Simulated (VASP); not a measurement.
# Zr: density of states

Zirconium (Zr), hexagonal, space group P6₃/mmc (No. 194), with a = 3.193 Å and c = 5.080 Å. Computed with PBE-D3(BJ) in VASP (10 × 10 × 6 k-points). The cell was relaxed with PBE-D3(BJ). Zero is the Fermi level.

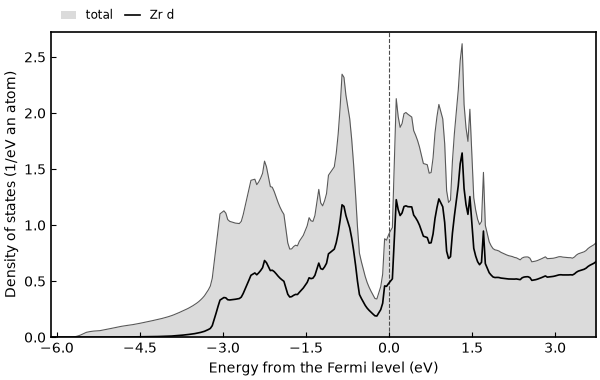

The density of states at the Fermi level is 0.92 per eV and atom. Free of electron–phonon enhancement, the electronic heat capacity that goes with it has γ = 2.2 mJ/(mol K²). From about −5.6 eV up to zero the filled states follow one another without a break and hold 4 electrons an atom; taken together they are mainly Zr d (about 40 %). The run's other 8 electrons an atom lie deeper. The curves by orbital and the shares of the total count only what lies inside spheres round the atoms; the rest lies between them.

The run (VASP, SCF and DOS, PBE+D3(BJ), Zr, 2 atoms, k-mesh 10×10×6, cutoff 400 eV) took 24 s on 2 MPI ranks of AMD EPYC 7R43 (Zen 3), shared host.
